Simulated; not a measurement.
## Run report: Al$_{16}$O, geometry relaxation (part 1 of 2)

- system: Al$_{16}$O (slab, 17 atoms in the cell)
- method: DFT PBE, scalar-relativistic, plane waves, PAW, PAW set soft_1, no spin polarisation

The structure derives from an entry of the Crystallography Open Database. The input holds or restrains some coordinates. Forces given for the steps count only the free coordinates. Figures and captions count atoms from 1; the log counts them from 0 in places.

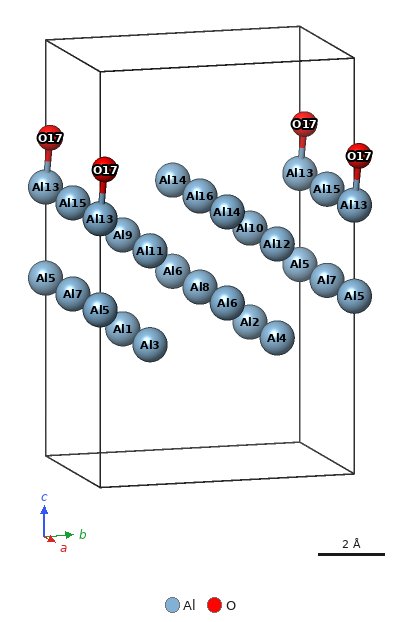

*The starting structure (ball-and-stick view of the cell of the calculation, with the vacuum cut short, seen slightly off an axis; atoms are numbered from 1 in the order of the input). An atom can appear more than once, as a periodic image.*

### Input
```yaml
crystal:
  lattice:
    - [5.7135165838, 0.0, 0.0]
    - [0.0, 8.0801326417, 0.0]
    - [0.0, 0.0, 19.7432787023]
  atoms:
    - { symbol: Al, position: [0.25, 0.25, 0.2026005944] }
    - { symbol: Al, position: [0.25, 0.75, 0.2026005944] }
    - { symbol: Al, position: [0.75, 0.25, 0.2026005944] }
    - { symbol: Al, position: [0.75, 0.75, 0.2026005944] }
    - { symbol: Al, position: [0.0, 0.0, 0.2749482104] }
    - { symbol: Al, position: [0.0, 0.5, 0.2749482104] }
    - { symbol: Al, position: [0.5, 0.0, 0.2749482104] }
    - { symbol: Al, position: [0.5, 0.5, 0.2749482104] }
    - { symbol: Al, position: [0.25, 0.25, 0.3495466405] }
    - { symbol: Al, position: [0.25, 0.75, 0.3495466405] }
    - { symbol: Al, position: [0.75, 0.25, 0.3495466405] }
    - { symbol: Al, position: [0.75, 0.75, 0.3495466405] }
    - { symbol: Al, position: [0.0, 0.0, 0.4175232912] }
    - { symbol: Al, position: [0.0, 0.5, 0.4175232912] }
    - { symbol: Al, position: [0.5, 0.0, 0.4175232912] }
    - { symbol: Al, position: [0.5, 0.5, 0.4175232912] }
    - { symbol: O, position: [0.0833333333, 0.0, 0.4986608721] }
basis:
  ecutwfc: 420
kpoints:
  mp_grid: { grid: [5, 4, 1] }
hamiltonian:
  xc: pbe
  pseudopotentials: { kind: paw, paw: { folder: soft_1 } }
scf:
  occupations: { method: gaussian, width: 0.1 }
output:
  forces: true
  eigenvalues: true
  write_density: true
  write_potential: true
  elf: true
  volumetric_format: npy
relax:
  adjacent_minimum: "off"
  f_tol: 0.025
  max_steps: 16
  constraints:
    - { sites: [0, 1, 2, 3, 4, 5, 6, 7, 8, 9, 10, 11, 12, 13, 14, 15] }
    - { sites: [16], fix: xy }
efield:
  axis: 3
  dipole_correction: true
  ramp_width: 0.04
```

Run on 2 threads of Intel Xeon (Granite Rapids), 32 GiB of memory available, shared host.

Launch command:
```bash
dft run input.yaml --threads 2 --pin off --max-ram 6144MiB --backend cpu --events-out ev --progress --plain --runs-dir out
```

### What the program printed
```
Engine: dft, x86_64-unknown-linux-gnu
Pseudopotentials: kind: paw
Pseudopotential: Al, paw, valence charge 3, recommended cutoff 420 eV (normal), [file]
Pseudopotential: O, paw, valence charge 6, recommended cutoff 420 eV (normal), [file]
Functional definition: PBE
  parameter kappa = 0.804
  parameter beta = 0.06672455060314922
  exchange = pbe_x(kappa = kappa, mu = beta*pi^2/3)
  correlation = pbe_c(beta = beta)
Crystal: 17 atoms, lattice volume = 911.468 Å³
Basis set: ecut = 420 eV, 17897 PW (Γ), exchange–correlation on 80×120×270 points (8 copies of the dense FFT grid, shifted against one another)
Bands: 44, of which v1, the nominal top of the filled ones, is band 27 counted from 1 (26 counted from 0)
Symmetry: 2 space group operations
Space group: Pm (ITA 6), of the structure as read, at distance tolerance 9.7e-5 Å
k-points: 9 of 20 (time reversal used)
Non-local potential: Al, projectors of the file, l = 0: 2, l = 1: 2, l = 2: 1
Non-local potential: O, projectors of the file, l = 0: 2, l = 1: 2, l = 2: 1
PAW form: soft (Blöchl's): semilocal exchange-correlation on the pseudo side does not see the compensation charge
PAW one-centre angular grid: Al, 110 points (default); XC on 64 Gauss nodes
PAW one-centre angular grid: O, 110 points (default); XC on 64 Gauss nodes
Initial density: superposition of atomic densities (neutral atoms: chi_scale 0, normalization atom)
Initial wavefunctions: pseudopotential atomic-orbital guess
Functional: x = pbe(κ = 0.804, μ = 0.2195149727645171), c = pbe(β = 0.06672455060314922)
SCF iter   1: F=—  HF=-9167.538192 eV  |F-HF|=—  |Δ(HF+E_count)|=         —  Δρ=3.68e-2  dr2=2.80e1  ethr=3.10e-3  p=-0.000 e·Å  D=-8.20e-8 V/Å  ΔV_dip=0.00 eV  dr2_dipole=3.26e0  V_vac-E_F(+/−)=6.37/6.37 eV  ⟨swp⟩=10.1  Hψ=2507  notcnv=0  defer=1
efield: sawtooth ramp at fractional position 0.8306 (placed from the atoms, in the widest stretch of the axis that holds none; the zero of the levels goes with the place), width 0.0400; the density the first Hamiltonian is built on has a dipole p = -0.000 e·Å; the dipole correction subtracts the counter field D = -8.20e-8 V/Å, which shifts the + side's vacuum level by +0.00 eV against the − side's; the planar-averaged density in the ramp window peaks in size at 1.1e-7 e/Å³
preconditioner: auto → LDOS  [metal: Δε(μ)=0.018 eV  Ē_g=6.397 eV  σ=0.100 eV  W_gap=0.10  n_scr=84 (ndim 8)  ℏωp=8.9 eV  f_vac=0.515  D(μ)=7.28/eV (n_scr^D=22)  β→1.0]
SCF iter   2: F=—  HF=-9179.396025 eV  |F-HF|=—  |Δ(HF+E_count)|=    1.19e1  Δρ=1.10e-1  dr2=2.62e2  ethr=3.10e-3  p=-0.647 e·Å  D=-1.28e-1 V/Å  ΔV_dip=2.53 eV  dr2_dipole=4.64e1  V_vac-E_F(+/−)=5.60/3.07 eV  ⟨swp⟩=5.1  Hψ=1462  notcnv=0  defer=72  recentre
SCF iter   3: F=—  HF=-9164.018484 eV  |F-HF|=—  |Δ(HF+E_count)|=    1.54e1  Δρ=2.35e-2  dr2=1.42e1  ethr=3.10e-3  p=0.064 e·Å  D=1.26e-2 V/Å  ΔV_dip=-0.25 eV  dr2_dipole=3.58e0  V_vac-E_F(+/−)=5.34/5.59 eV  ⟨swp⟩=3.7  Hψ=1117  notcnv=0  defer=77
SCF iter   4: F=—  HF=-9162.113272 eV  |F-HF|=—  |Δ(HF+E_count)|=    1.91e0  Δρ=1.21e-2  dr2=4.16e0  ethr=3.10e-3  p=-0.192 e·Å  D=-3.81e-2 V/Å  ΔV_dip=0.75 eV  dr2_dipole=6.65e-1  V_vac-E_F(+/−)=5.11/4.35 eV  ⟨swp⟩=3.2  Hψ=828  notcnv=0  defer=67
SCF iter   5: F=—  HF=-9161.626163 eV  |F-HF|=—  |Δ(HF+E_count)|=   4.87e-1  Δρ=6.03e-3  dr2=1.42e0  ethr=3.10e-3  p=-0.274 e·Å  D=-5.44e-2 V/Å  ΔV_dip=1.07 eV  dr2_dipole=2.75e-1  V_vac-E_F(+/−)=5.33/4.26 eV  ⟨swp⟩=1.6  Hψ=444  notcnv=0  defer=67
SCF iter   6: F=—  HF=-9161.587224 eV  |F-HF|=—  |Δ(HF+E_count)|=   3.89e-2  Δρ=1.05e-2  dr2=3.17e0  ethr=2.62e-3  p=-0.560 e·Å  D=-1.11e-1 V/Å  ΔV_dip=2.19 eV  dr2_dipole=6.79e-1  V_vac-E_F(+/−)=6.17/3.97 eV  ⟨swp⟩=3.0  Hψ=569  notcnv=0  defer=68  recentre
SCF iter   7: F=—  HF=-9161.426607 eV  |F-HF|=—  |Δ(HF+E_count)|=   1.61e-1  Δρ=3.52e-3  dr2=2.45e-1  ethr=2.62e-3  p=-0.399 e·Å  D=-7.91e-2 V/Å  ΔV_dip=1.56 eV  dr2_dipole=3.43e-2  V_vac-E_F(+/−)=5.71/4.14 eV  ⟨swp⟩=1.6  Hψ=489  notcnv=0  defer=68
SCF iter   8: F=—  HF=-9161.400733 eV  |F-HF|=—  |Δ(HF+E_count)|=   2.59e-2  Δρ=1.03e-3  dr2=9.12e-3  ethr=4.54e-4  p=-0.434 e·Å  D=-8.62e-2 V/Å  ΔV_dip=1.70 eV  dr2_dipole=6.55e-4  V_vac-E_F(+/−)=5.81/4.11 eV  ⟨swp⟩=1.6  Hψ=373  notcnv=0  defer=66
SCF iter   9: F=—  HF=-9161.399033 eV  |F-HF|=—  |Δ(HF+E_count)|=   1.70e-3  Δρ=1.61e-4  dr2=3.32e-4  ethr=1.69e-5  p=-0.436 e·Å  D=-8.66e-2 V/Å  ΔV_dip=1.71 eV  dr2_dipole=5.26e-6  V_vac-E_F(+/−)=5.82/4.11 eV  ⟨swp⟩=2.0  Hψ=626  notcnv=0  defer=66
SCF iter  10: F=—  HF=-9161.399042 eV  |F-HF|=—  |Δ(HF+E_count)|=   8.16e-6  Δρ=1.15e-4  dr2=2.67e-4  ethr=6.15e-7  p=-0.436 e·Å  D=-8.65e-2 V/Å  ΔV_dip=1.71 eV  dr2_dipole=3.82e-5  V_vac-E_F(+/−)=5.81/4.11 eV  ⟨swp⟩=2.0  Hψ=573  notcnv=0  defer=66
SCF iter  11: F=—  HF=-9161.399027 eV  |F-HF|=—  |Δ(HF+E_count)|=   1.46e-5  Δρ=2.85e-5  dr2=2.56e-5  ethr=4.95e-7  p=-0.434 e·Å  D=-8.62e-2 V/Å  ΔV_dip=1.70 eV  dr2_dipole=3.12e-6  V_vac-E_F(+/−)=5.81/4.10 eV  ⟨swp⟩=1.6  Hψ=347  notcnv=0  defer=66
SCF iter  12: F=-9161.399023 eV  HF=-9161.399026 eV  |F-HF|=2.31e-6  |Δ(HF+E_count)|=   1.36e-6  Δρ=1.35e-5  dr2=2.69e-6  ethr=2.89e-8  p=-0.434 e·Å  D=-8.61e-2 V/Å  ΔV_dip=1.70 eV  dr2_dipole=1.50e-7  V_vac-E_F(+/−)=5.81/4.10 eV  ⟨swp⟩=31.0  Hψ=4735  notcnv=0
SCF 1 converged in 12 iterations: F = -9161.399023 eV  dr2 = 2.69e-6
  greatest PAW one-centre occupation: 0.875 electrons in one spin orbital (limit 2), on the O atom at site 16 (counted from 0), in its partial waves of l = 0
relax step   1: F+E_penalty+E_count = -9161.39902328 eV  Δ(F+E_penalty+E_count) = +0.000e0 eV  max|allowed force component| = 3.621e-1 eV/Å  Δτ_max = 0.0000 Å  (12 SCF iters, dr2 threshold 1.56e-5 eV, accepted)
Initial density: handed on by an earlier stage of this run
Initial wavefunctions: those handed on with the density
iter 1 solved again at ethr=2.07e-6 eV; its pass at ethr=3.10e-3 eV (dr2=1.12e-3 eV) is discarded
SCF iter   1: F=—  HF=-9161.400936 eV  |F-HF|=—  |Δ(HF+E_count)|=         —  Δρ=2.99e-4  dr2=1.01e-3  ethr=2.07e-6  p=-0.434 e·Å  D=-8.61e-2 V/Å  ΔV_dip=1.70 eV  dr2_dipole=4.90e-5  V_vac-E_F(+/−)=5.81/4.11 eV  ⟨swp⟩=1.9  Hψ=1021  notcnv=0
efield: sawtooth ramp at fractional position 0.8306 (handed on by an earlier solve), width 0.0400; the density the first Hamiltonian is built on has a dipole p = -0.434 e·Å; the dipole correction subtracts the counter field D = -8.61e-2 V/Å, which shifts the + side's vacuum level by +1.70 eV against the − side's; the planar-averaged density in the ramp window peaks in size at 1.3e-6 e/Å³
preconditioner: auto → LDOS  [metal: Δε(μ)=0.049 eV  Ē_g=5.787 eV  σ=0.100 eV  W_gap=0.27  n_scr=84 (ndim 8)  ℏωp=8.9 eV  f_vac=0.539  D(μ)=4.98/eV (n_scr^D=12)  β→1.0]
SCF iter   2: F=—  HF=-9161.400615 eV  |F-HF|=—  |Δ(HF+E_count)|=   3.21e-4  Δρ=2.63e-4  dr2=8.21e-4  ethr=1.88e-6  p=-0.432 e·Å  D=-8.57e-2 V/Å  ΔV_dip=1.69 eV  dr2_dipole=6.78e-5  V_vac-E_F(+/−)=5.80/4.10 eV  ⟨swp⟩=2.0  Hψ=570  notcnv=0
SCF iter   3: F=—  HF=-9161.400647 eV  |F-HF|=—  |Δ(HF+E_count)|=   3.15e-5  Δρ=4.23e-5  dr2=1.95e-5  ethr=1.52e-6  p=-0.432 e·Å  D=-8.58e-2 V/Å  ΔV_dip=1.69 eV  dr2_dipole=1.50e-6  V_vac-E_F(+/−)=5.80/4.11 eV  ⟨swp⟩=2.0  Hψ=556  notcnv=0
SCF iter   4: F=-9161.400646 eV  HF=-9161.400645 eV  |F-HF|=1.63e-6  |Δ(HF+E_count)|=   1.75e-6  Δρ=3.99e-6  dr2=1.93e-7  ethr=1.52e-8  p=-0.432 e·Å  D=-8.58e-2 V/Å  ΔV_dip=1.69 eV  dr2_dipole=1.73e-8  V_vac-E_F(+/−)=5.80/4.10 eV  ⟨swp⟩=18.7  Hψ=3720  notcnv=0
SCF 2 converged in 4 iterations: F = -9161.400646 eV  dr2 = 1.93e-7
relax step   2: F+E_penalty+E_count = -9161.40064641 eV  Δ(F+E_penalty+E_count) = -1.623e-3 eV  max|allowed force component| = 2.017e-1 eV/Å  Δτ_max = 0.0058 Å  (4 SCF iters, dr2 threshold 8.19e-6 eV, accepted)
SCF iter   1: F=—  HF=-9161.401745 eV  |F-HF|=—  |Δ(HF+E_count)|=         —  Δρ=3.76e-4  dr2=1.60e-3  ethr=2.91e-5  p=-0.432 e·Å  D=-8.58e-2 V/Å  ΔV_dip=1.69 eV  dr2_dipole=6.64e-5  V_vac-E_F(+/−)=5.80/4.11 eV  ⟨swp⟩=2.0  Hψ=566  notcnv=0
efield: sawtooth ramp at fractional position 0.8306 (handed on by an earlier solve), width 0.0400; the density the first Hamiltonian is built on has a dipole p = -0.432 e·Å; the dipole correction subtracts the counter field D = -8.58e-2 V/Å, which shifts the + side's vacuum level by +1.69 eV against the − side's; the planar-averaged density in the ramp window peaks in size at 1.4e-6 e/Å³
preconditioner: auto → LDOS  [metal: Δε(μ)=0.049 eV  Ē_g=5.789 eV  σ=0.100 eV  W_gap=0.27  n_scr=84 (ndim 8)  ℏωp=8.9 eV  f_vac=0.539  D(μ)=4.96/eV (n_scr^D=12)  β→1.0]
SCF iter   2: F=—  HF=-9161.401349 eV  |F-HF|=—  |Δ(HF+E_count)|=   3.96e-4  Δρ=3.47e-4  dr2=1.37e-3  ethr=2.96e-6  p=-0.429 e·Å  D=-8.51e-2 V/Å  ΔV_dip=1.68 eV  dr2_dipole=9.45e-5  V_vac-E_F(+/−)=5.78/4.10 eV  ⟨swp⟩=2.0  Hψ=707  notcnv=0
SCF iter   3: F=—  HF=-9161.401358 eV  |F-HF|=—  |Δ(HF+E_count)|=   8.92e-6  Δρ=4.43e-5  dr2=2.12e-5  ethr=2.54e-6  p=-0.430 e·Å  D=-8.53e-2 V/Å  ΔV_dip=1.68 eV  dr2_dipole=2.11e-6  V_vac-E_F(+/−)=5.79/4.11 eV  ⟨swp⟩=2.0  Hψ=556  notcnv=0
SCF iter   4: F=-9161.401358 eV  HF=-9161.401356 eV  |F-HF|=2.14e-6  |Δ(HF+E_count)|=   1.61e-6  Δρ=5.17e-6  dr2=2.11e-7  ethr=4.71e-9  p=-0.430 e·Å  D=-8.53e-2 V/Å  ΔV_dip=1.68 eV  dr2_dipole=3.12e-11  V_vac-E_F(+/−)=5.79/4.11 eV  ⟨swp⟩=19.3  Hψ=3840  notcnv=0
SCF 3 converged in 4 iterations: F = -9161.401358 eV  dr2 = 2.11e-7
relax step   3: F+E_penalty+E_count = -9161.40135850 eV  Δ(F+E_penalty+E_count) = -7.121e-4 eV  max|allowed force component| = 3.876e-3 eV/Å  Δτ_max = 0.0072 Å  (4 SCF iters, dr2 threshold 2.54e-6 eV, accepted)
iter 1 solved again at ethr=4.19e-10 eV; its pass at ethr=3.10e-3 eV (dr2=2.26e-7 eV) is discarded
SCF iter   1: F=—  HF=-9161.401487 eV  |F-HF|=—  |Δ(HF+E_count)|=         —  Δρ=5.29e-6  dr2=2.30e-7  ethr=4.19e-10  p=-0.430 e·Å  D=-8.53e-2 V/Å  ΔV_dip=1.68 eV  dr2_dipole=6.68e-10  V_vac-E_F(+/−)=5.79/4.11 eV  ⟨swp⟩=1.0  Hψ=1008  notcnv=0
efield: sawtooth ramp at fractional position 0.8306 (handed on by an earlier solve), width 0.0400; the density the first Hamiltonian is built on has a dipole p = -0.430 e·Å; the dipole correction subtracts the counter field D = -8.53e-2 V/Å, which shifts the + side's vacuum level by +1.68 eV against the − side's; the planar-averaged density in the ramp window peaks in size at 1.4e-6 e/Å³
preconditioner: auto → LDOS  [metal: Δε(μ)=0.049 eV  Ē_g=5.787 eV  σ=0.100 eV  W_gap=0.27  n_scr=84 (ndim 8)  ℏωp=8.9 eV  f_vac=0.540  D(μ)=5.00/eV (n_scr^D=12)  β→1.0]
SCF iter   2: F=—  HF=-9161.401359 eV  |F-HF|=—  |Δ(HF+E_count)|=   1.28e-4  Δρ=3.81e-6  dr2=2.06e-7  ethr=4.19e-10  p=-0.430 e·Å  D=-8.53e-2 V/Å  ΔV_dip=1.68 eV  dr2_dipole=1.05e-10  V_vac-E_F(+/−)=5.79/4.11 eV  ⟨swp⟩=2.0  Hψ=582  notcnv=0
SCF iter   3: F=-9161.401359 eV  HF=-9161.401359 eV  |F-HF|=7.99e-8  |Δ(HF+E_count)|=   7.28e-8  Δρ=1.16e-6  dr2=1.30e-8  ethr=1.85e-10  p=-0.430 e·Å  D=-8.53e-2 V/Å  ΔV_dip=1.68 eV  dr2_dipole=6.29e-10  V_vac-E_F(+/−)=5.79/4.11 eV  ⟨swp⟩=11.7  Hψ=2968  notcnv=0
SCF 4 converged in 3 iterations: F = -9161.401359 eV  dr2 = 1.30e-8
relax step   4: F+E_penalty+E_count = -9161.40135858 eV  Δ(F+E_penalty+E_count) = -8.451e-8 eV  max|allowed force component| = 4.188e-3 eV/Å  Δτ_max = 0.0000 Å  (3 SCF iters, accepted)
```

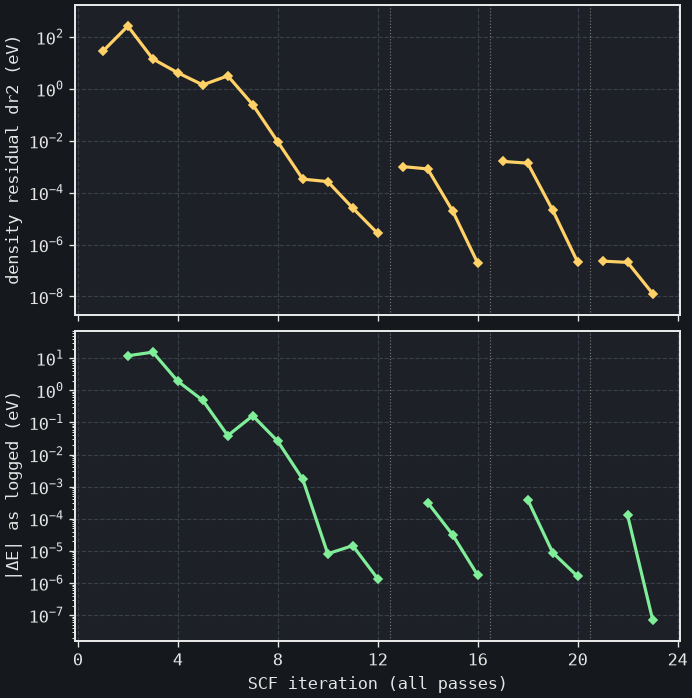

*Convergence of the self-consistent field: density residual dr2 and size of the energy change against the SCF iteration. The dotted lines part the SCF passes of the relaxation: geometry steps, rejected trials and re-solves on a re-selected basis.*

The passes take 12, 4, 4 and 3 iterations.

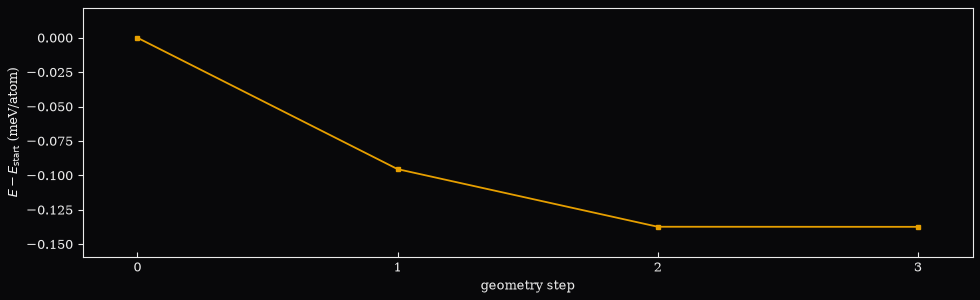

*Progress of the restrained relaxation, step by step (the first geometry is step 0 here and step 1 in the log).*

The energy falls by 0.1 meV per atom in 3 geometry steps. The largest force component goes from 0.36 to 0.0042 eV/Å. O17 moves most: 0.013 Å. Al stays in place. The cell doesn't change. Among the contacts that change: Al13–O17 1.671 → 1.659 Å. (Atoms are counted from 1 in the order of the input.)

Cost: the PBE relaxation behind this (17 atoms in its input) took 43 s on 2 threads of Intel Xeon 6975P-C (Granite Rapids). The machine was shared, and the program was a development build.
